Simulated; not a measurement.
# Relaxation around Zn on the Ge site in Ge₃N₄

Zn on the Ge site in Ge₃N₄, a crystal with space group P6₃/m: charge state −2, in a supercell of 56 atoms. The atoms were relaxed with PBEsol.

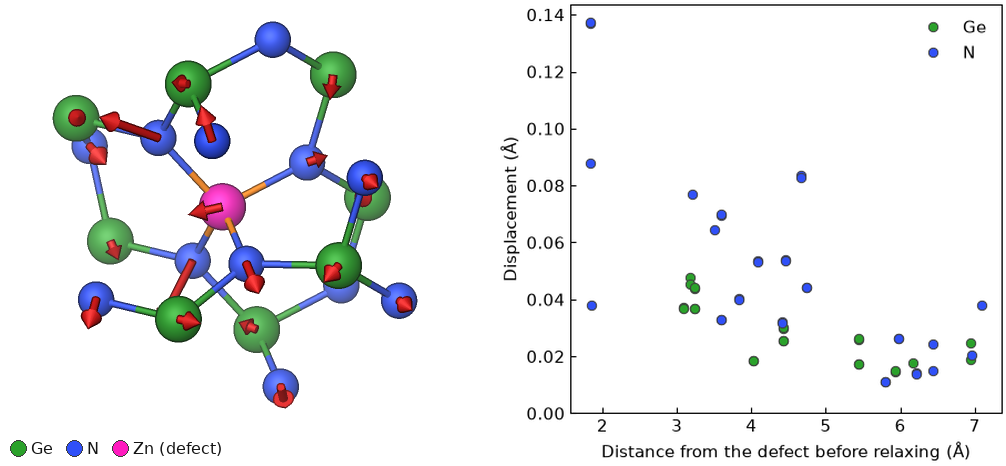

Left: the surroundings of the defect before relaxing, with arrows 11 times as long as the displacements. Right: how far each other atom moves.

The nearest neighbours of the Zn atom are four N. Their distance from it grows from 1.84 to 1.93 Å on average. The largest displacement of another atom is 0.14 Å; beyond 4.0 Å, half the shortest distance between a defect and its periodic image, no atom moves by more than 0.09 Å.

The run (relaxation of atoms, PBEsol, ZnGe23N32, 56 atoms, charge -2, k-mesh 1×1×1, cutoff 420 eV) took 84 s on 4 threads of Arm Neoverse V1, shared host.
